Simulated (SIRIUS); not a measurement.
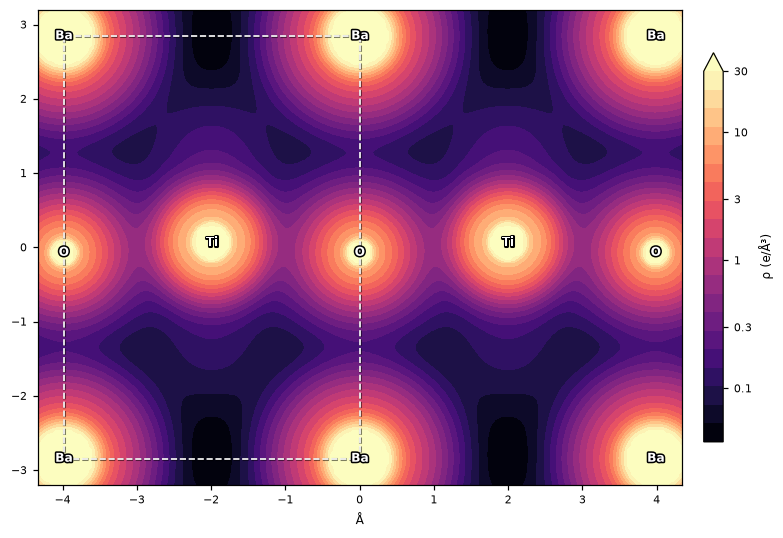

Figure. BaTiO3. Total electron density on the (010) plane of the conventional cell.

Space group Amm2.

Theory: SIRIUS 7.12.0, Kohn-Sham DFT of a periodic cell, PBEsol, all-electron FP-LAPW.

Question: What does the map show?

Answer: The plane passes through Ba, Ti and O nuclei.
Ba–O (2.77 Å): ρ at the midpoint is about 0.22 e/Å³.
Ti–O (2.00 Å): ρ is about 0.64 e/Å³ halfway.
Ba–O (2.92 Å): ρ at the midpoint is about 0.17 e/Å³.
Between the atoms the lowest density in this plane is 0.04 e/Å³.

Time and hardware: the PBEsol single point behind this (5 atoms in its input) needed 53 min (wall time) on one thread of Intel Xeon 6975P-C (Granite Rapids). The host was shared with other jobs.
